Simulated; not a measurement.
# Ba2MnReO6: one candidate structure

Where does Ba2MnReO6 go from the start given, structure listed in a database for this formula (Fm-3m, No. 225)?

Method: DFT r2SCAN, scalar-relativistic, plane waves, PAW.

**1. The system as given**

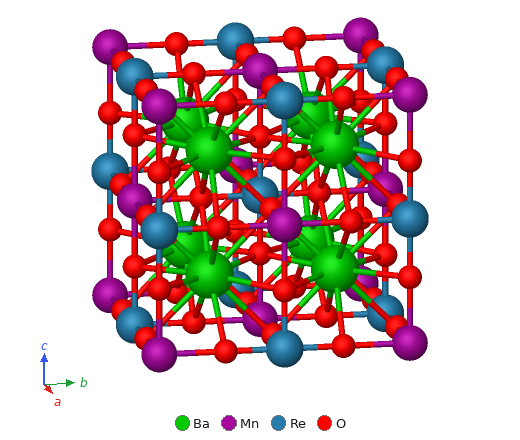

Start, viewed slightly off an axis; barium green, manganese purple, rhenium blue, oxygen red. Atoms on the faces are drawn again on the opposite ones. The cell drawn here is the conventional one.

Structure file:

```
Ba Mn Re O
1.0
     0.00000    4.14429    4.14429
     4.14429    0.00000    4.14429
     4.14429    4.14429    0.00000
Ba Mn Re O
2 1 1 6
Direct
  0.25000 0.25000 0.25000
  0.75000 0.75000 0.75000
  0.00000 0.00000 0.00000
  0.50000 0.50000 0.50000
  0.73510 0.26490 0.73510
  0.26490 0.26490 0.73510
  0.73510 0.73510 0.26490
  0.73510 0.26490 0.26490
  0.26490 0.73510 0.26490
  0.26490 0.73510 0.73510
```

**2. Probe: one point at the start**

input.yaml reads:

```yaml
crystal:
  lattice:
    - [0.0, 4.1442850072, 4.1442850072]
    - [4.1442850072, 0.0, 4.1442850072]
    - [4.1442850072, 4.1442850072, 0.0]
  atoms:
    - { symbol: Ba, position: [0.25, 0.25, 0.25] }
    - { symbol: Ba, position: [0.75, 0.75, 0.75] }
    - { symbol: Mn, position: [0.0, 0.0, 0.0], spin: 4.0 }
    - { symbol: Re, position: [0.5, 0.5, 0.5], spin: 1.0 }
    - { symbol: O, position: [0.7351, 0.2649, 0.7351] }
    - { symbol: O, position: [0.2649, 0.2649, 0.7351] }
    - { symbol: O, position: [0.7351, 0.7351, 0.2649] }
    - { symbol: O, position: [0.7351, 0.2649, 0.2649] }
    - { symbol: O, position: [0.2649, 0.7351, 0.2649] }
    - { symbol: O, position: [0.2649, 0.7351, 0.7351] }
basis:
  ecutwfc: 500
kpoints:
  mp_grid: { grid: [4, 4, 4] }
hamiltonian:
  xc: r2scan
scf:
  occupations: { method: gaussian, width: 0.1 }
  lower_state_search: "off"
output:
  forces: true
  stress: true
  eigenvalues: true
  populations: true
magnetization:
  spin_polarized: true
```

Command:

```
$ dft run input.yaml --threads 1 --pin off --max-ram 2560MiB --backend cpu --events-out ev --progress --plain --runs-dir out
```

Standard output, shortened:

```text
[...]
this state was not tested for a lower state beside it, because the mixer in use, unlike msr1, does not test its closes by its own steps (another_mixer; see scf.mixing.algorithm and scf.lower_state_search)
SCF converged after 20 iterations
Magnetization: 4.0000 μB (45.0000 up, 41.0000 down)
Absolute magnetization: 5.5428 μB (∫|ρ↑−ρ↓|, with the PAW one-centre terms)
Spin contamination: 0.8534 ħ² per cell (⟨S²⟩ above its minimum at these occupations)
[...]
Free energy (F): -30134.585529 eV
[...]
E sigma→0 (E₀):  -30134.575679 eV
Entropy (-TS):   -0.019700 eV (-1.970 meV/atom)
Fermi energy:    11.629612 eV
[...]
--- Forces (eV/Å), atoms counted from 1 ---
[...]
  atom   8  O      0.43135757     0.00000000     0.00000000
[...]
--- Stress (GPa, compression-positive) ---
       -6.654722       0.000000       0.000000
       -0.000000      -6.654722      -0.000000
       -0.000000       0.000000      -6.654722
  P = ⅓ Tr σ = -6.6547 GPa (-66.547 kbar)
--- Band table (eV; the first three rows and the last of 16) ---
[...]
--- Löwdin populations: 10 sites ---
  site symbol       q [e]    m [muB]
     0     Ba      8.2534    -0.0128
     1     Ba      8.2534    -0.0128
     2     Mn     13.7144     4.5704
     3     Re     13.2195    -0.6588
     4      O      6.9606     0.0230
     5      O      6.9606     0.0230
     6      O      6.9606     0.0230
     7      O      6.9606     0.0230
     8      O      6.9606     0.0230
     9      O      6.9606     0.0230
  spilling = 0.009249 (of n_electrons = 86.000000)
```

Run time: 52 s. Hardware: 1 thread of Arm Neoverse V2, shared host; peak memory 0.94 GiB.

Site by site:

| atom | moment in the atom's sphere (μB) | Löwdin electrons |
| --- | --- | --- |
| Ba1 | -0.01 | 8.25 |
| Ba2 | -0.01 | 8.25 |
| Mn3 | 4.17 | 13.71 |
| Re4 | -0.40 | 13.22 |
| O5 | 0.02 | 6.96 |
| O6 | 0.02 | 6.96 |
| O7 | 0.02 | 6.96 |
| O8 | 0.02 | 6.96 |
| O9 | 0.02 | 6.96 |
| O10 | 0.02 | 6.96 |

The Löwdin counts miss 0.80 of the 86 electrons, which the atomic orbitals do not span, so they are no charges.

From the probe: pressure -6.7 GPa, largest force 0.43 eV/Å, gap on this mesh none (metal). Stress or forces are large, so a loose relaxation on a coarse mesh comes first.

(Part 1 of 4 ends here.)
